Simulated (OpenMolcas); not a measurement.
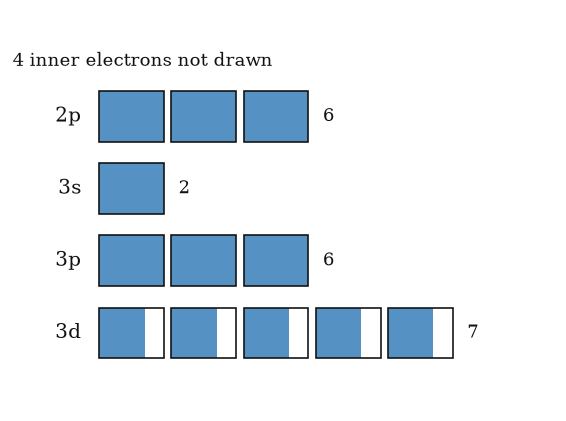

**Figure 1.** The outer shells of the leading configuration of the lowest level: a box for each of the 2l + 1 orbitals, shaded by the share of the shell that is filled, with the electron count at the right.

# Multiconfigurational calculation for Fe⁺ (part 1 of 2)

Fe⁺. Computed at this level: state-averaged CASSCF, active space 7 electrons in the shell 3d, basis ANO-L-VTZP, non-relativistic scalar Hamiltonian, spin-orbit coupling by RASSI with atomic mean-field integrals (OpenMolcas).

## Key numbers

| quantity | value |
| --- | --- |
| outcome | converged |
| lowest level | 3d⁷ ⁴F₉/₂ |
| first excited level | 3d⁷ ⁴F₇/₂, 572 cm⁻¹ |
| energy of the lowest spin-free term | −1262.14971 hartree |
| energy of the lowest spin-orbit level | −1262.15235 hartree |
| largest spread among components of a term | 0.0 cm⁻¹ |
| hardware | 1 CPU thread, shared host |
| wall time | 11 s |

## Remarks

Without dynamic correlation the splittings between terms come out too large, often by 20 to 50 %. Limits: listed ground configuration lies outside the active space; only configurations of the active space are included.

## The input
```
&GATEWAY
Coord
1

Fe 0.0 0.0 0.0
Basis=ANO-L-VTZP
Group=XYZ
NoMove
AngMom=0.0 0.0 0.0
AMFI
&SEWARD
&RASSCF
FileOrb=start.orb
Symmetry=1
Spin=4
nActEl=7 0 0
Inactive=3 6
Ras2=5 0
CIRoot=10 10 1
SDav=10
CIMx=300
Iter=120 100
PrWF=0.3
OrbListing=Nothing
MaxOrb=0
Atom
>>> COPY $Project.JobIph JOB001
&RASSCF
FileOrb=start.orb
Symmetry=1
Spin=2
nActEl=7 0 0
Inactive=3 6
Ras2=5 0
CIRoot=40 40 1
SDav=40
CIMx=300
Iter=120 100
PrWF=0.3
OrbListing=Nothing
MaxOrb=0
Atom
>>> COPY $Project.JobIph JOB002
&RASSI
NrOfJobIphs=2 10 40
1 2 3 4 5 6 7 8 9 10
1 2 3 4 5 6 7 8 9 10 11 12 13 14 15 16 17 18 19 20 21 22 23 24 25 26 27
28 29 30 31 32 33 34 35 36 37 38 39 40
IphNames
JOB001
JOB002
EJob
SpinOrbit
DIPRint=1.0
SOCoupling=1000.0
Subsets=2
MEES
Property=10
'ANGMOM' 1 'ANGMOM' 2 'ANGMOM' 3 'MLTPL  1' 1 'MLTPL  1' 2 'MLTPL  1' 3
'AMFI' 1 'AMFI' 2 'AMFI' 3 'MLTPL  2' 6
SOProperty=3
'ANGMOM' 1 'ANGMOM' 2 'ANGMOM' 3
```

The file start.orb holds starting orbitals from an earlier step. A driver script formed the levels outside the program, from RASSI's spin-orbit matrix and the active-space energies, averaged over the components of each term or state.

Command:
```bash
OMP_NUM_THREADS=1 MOLCAS_MEM=1689 MOLCAS_PROJECT=a pymolcas a.inp > a.log  # once for each step of the input, in one work folder
```

## Log (extracts)
```
--- SEWARD ---
Basis set label: FE.ANO-L...6S5P3D2F1G.

      Electronic valence basis set:
      ------------------
      Associated Effective Charge  26.000000 au
      Associated Actual Charge     26.000000 au
      Nuclear Model: Point charge

      Shell  nPrim  nBasis  Cartesian Spherical Contaminant
         s      21       6        X
         p      15       5        X
         d      10       3                 X
         f       6       2                 X
         g       4       1                 X
                  Atomic mean-field integrals
--- RASSCF ---
Wave function specifications:
      -----------------------------

      Number of closed shell electrons          18
      Number of electrons in active shells       7
      Max number of holes in RAS1 space          0
      Max nr of electrons in RAS3 space          0
      Number of inactive orbitals                9
      Number of active orbitals                  5
      Number of secondary orbitals              45
      Spin quantum number                      1.5
      State symmetry                             1
Orbital specifications:
      -----------------------

      Symmetry species                           1   2
                                                ag  au
      Frozen orbitals                            0   0
      Inactive orbitals                          3   6
      Active orbitals                            5   0
      RAS1 orbitals                              0   0
      RAS2 orbitals                              5   0
      RAS3 orbitals                              0   0
      Secondary orbitals                        22  23
      Deleted orbitals                           0   0
      Number of basis functions                 30  29
      Number of CSFs                            10
      Number of root(s) required                10
      Iter CI   SX   CI       RASSCF       Energy    max ROT     max BLB   max BLB  Level Ln srch  Step   QN
          iter iter root      energy       change     param      element    value   shift minimum  type update
 Nr of preliminary CI iterations:   1
      Total energies have been shifted. Add                -1000.00 au
        1   1    9    0  -262.11001987    0.00E+00  -3.15E-02    3  11 1 -1.01E-01*  0.00   0.00    SX    NO
        2   1    8    0  -262.11986520   -9.85E-03*  4.23E-02    3  11 1  6.37E-02*  0.00   0.00    SX    NO
        3   1    9    0  -262.11719950    2.67E-03* -5.45E-02    3  11 1 -7.61E-02*  0.00   0.00    SX    NO
        4   1    9    0  -262.11072945    6.47E-03* -6.35E-02    3  11 1  9.21E-02*  0.00   0.00    SX    NO
        5   1    9    0  -262.10651069    4.22E-03*  4.27E-02    3  11 1 -1.08E-01*  0.00   0.47    SX   YES
        6   1    9    0  -262.12628169   -1.98E-02* -9.62E-03    6  14 1  2.52E-02*  0.00   0.80    QN   YES
        7   1    7    0  -262.12771767   -1.44E-03* -1.21E-03    7  15 1  2.38E-03*  0.00   1.11    QN   YES
        8   1    6    0  -262.12773102   -1.34E-05*  6.00E-05    6  12 2  8.35E-05   0.00   0.96    QN   YES
        9   1    5    0  -262.12773105   -2.89E-08*  2.41E-06    5  11 2  9.04E-06   0.00   0.98    QN   YES
       10   1    3    0  -262.12773105   -1.45E-10  -2.71E-07    3   9 1 -9.69E-07   0.00   1.06    QN   YES
      Convergence after 10 iterations
       11   1    3    0  -262.12773105   -3.41E-12  -2.71E-07    5  18 1 -1.21E-07   0.00   1.06    QN   YES
      Natural orbitals and occupation numbers for root  1
      sym 1:   1.291685   1.000000   1.708315   1.708315   1.291685
      Natural orbitals and occupation numbers for root  2
      sym 1:   1.093222   1.093222   1.906778   1.000000   1.906778
      Natural orbitals and occupation numbers for root  3
      sym 1:   1.910604   1.000000   1.910604   1.089396   1.089396
::    RASSCF root number  1 Total energy:  -1262.14970951
::    RASSCF root number  2 Total energy:  -1262.14970951
::    RASSCF root number  3 Total energy:  -1262.14970951
::    RASSCF root number  4 Total energy:  -1262.14970951
::    RASSCF root number  5 Total energy:  -1262.14970951
::    RASSCF root number  6 Total energy:  -1262.14970951
::    RASSCF root number  7 Total energy:  -1262.14970951
::    RASSCF root number  8 Total energy:  -1262.07644799
::    RASSCF root number  9 Total energy:  -1262.07644799
::    RASSCF root number 10 Total energy:  -1262.07644799
--- RASSCF ---
Wave function specifications:
      -----------------------------

      Number of closed shell electrons          18
      Number of electrons in active shells       7
      Max number of holes in RAS1 space          0
      Max nr of electrons in RAS3 space          0
      Number of inactive orbitals                9
      Number of active orbitals                  5
      Number of secondary orbitals              45
      Spin quantum number                      0.5
      State symmetry                             1
Orbital specifications:
      -----------------------

      Symmetry species                           1   2
                                                ag  au
      Frozen orbitals                            0   0
      Inactive orbitals                          3   6
      Active orbitals                            5   0
      RAS1 orbitals                              0   0
      RAS2 orbitals                              5   0
      RAS3 orbitals                              0   0
      Secondary orbitals                        22  23
      Deleted orbitals                           0   0
      Number of basis functions                 30  29
      Number of CSFs                            40
      Number of root(s) required                40
      Iter CI   SX   CI       RASSCF       Energy    max ROT     max BLB   max BLB  Level Ln srch  Step   QN
          iter iter root      energy       change     param      element    value   shift minimum  type update
 Nr of preliminary CI iterations:   1
      Total energies have been shifted. Add                -1000.00 au
        1   1    3    0  -262.02251496    0.00E+00   1.21E-02    5  13 1 -1.25E-02*  0.00   0.00    SX    NO
        2   1    8    0  -262.02257177   -5.68E-05* -1.01E-02    3  11 1  1.51E-02*  0.00   0.00    SX    NO
        3   1    8    0  -262.02237317    1.99E-04* -1.28E-02    3  11 1 -1.71E-02*  0.00   0.00    SX    NO
        4   1    8    0  -262.02202088    3.52E-04*  1.58E-02    3  11 1  2.20E-02*  0.00   0.00    SX    NO
        5   1    8    0  -262.02153690    4.84E-04* -1.31E-02    3  11 1 -2.73E-02*  0.00   0.45    SX   YES
        6   1    8    0  -262.02261120   -1.07E-03* -4.18E-03    3  11 1  1.32E-02*  0.00   0.67    QN   YES
        7   1    6    0  -262.02295310   -3.42E-04*  2.72E-04    5  13 1  5.42E-04*  0.00   1.05    QN   YES
        8   1    5    0  -262.02295380   -7.04E-07* -9.90E-06    2  11 1 -1.76E-05   0.00   0.98    QN   YES
        9   1    4    0  -262.02295381   -9.60E-10  -3.82E-07    3  11 1 -1.71E-06   0.00   0.97    QN   YES
      Convergence after  9 iterations
       10   1    4    0  -262.02295381   -4.09E-12  -3.82E-07    6  12 2  2.26E-07   0.00   0.97    QN   YES
      Natural orbitals and occupation numbers for root  1
      sym 1:   1.375991   1.287776   1.329715   1.553677   1.452841
      Natural orbitals and occupation numbers for root  2
      sym 1:   1.447889   1.381413   1.293355   1.317023   1.560320
      Natural orbitals and occupation numbers for root  3
      sym 1:   1.359857   1.286895   1.327538   1.580348   1.445362
::    RASSCF root number  1 Total energy:  -1262.07662472
::    RASSCF root number  2 Total energy:  -1262.07662472
::    RASSCF root number  3 Total energy:  -1262.07662472
::    RASSCF root number  4 Total energy:  -1262.07662472
::    RASSCF root number  5 Total energy:  -1262.07662472
::    RASSCF root number  6 Total energy:  -1262.07662472
::    RASSCF root number  7 Total energy:  -1262.07662472
::    RASSCF root number  8 Total energy:  -1262.07662472
::    RASSCF root number  9 Total energy:  -1262.07662472
::    RASSCF root number 10 Total energy:  -1262.05239613
::    RASSCF root number 11 Total energy:  -1262.05239613
::    RASSCF root number 12 Total energy:  -1262.05239613
::    RASSCF root number 13 Total energy:  -1262.05239613
::    RASSCF root number 14 Total energy:  -1262.05239613
::    RASSCF root number 15 Total energy:  -1262.05239613
::    RASSCF root number 16 Total energy:  -1262.05239613
::    RASSCF root number 17 Total energy:  -1262.05239613
::    RASSCF root number 18 Total energy:  -1262.05239613
::    RASSCF root number 19 Total energy:  -1262.05239613
::    RASSCF root number 20 Total energy:  -1262.05239613
::    RASSCF root number 21 Total energy:  -1262.05239613
::    RASSCF root number 22 Total energy:  -1262.05239613
::    RASSCF root number 23 Total energy:  -1262.05239613
::    RASSCF root number 24 Total energy:  -1262.04414012
::    RASSCF root number 25 Total energy:  -1262.04414012
::    RASSCF root number 26 Total energy:  -1262.04414012
::    RASSCF root number 27 Total energy:  -1262.04414012
::    RASSCF root number 28 Total energy:  -1262.04414012
::    RASSCF root number 29 Total energy:  -1261.97971037
::    RASSCF root number 30 Total energy:  -1261.97971037
```

(Continued in part 2.)
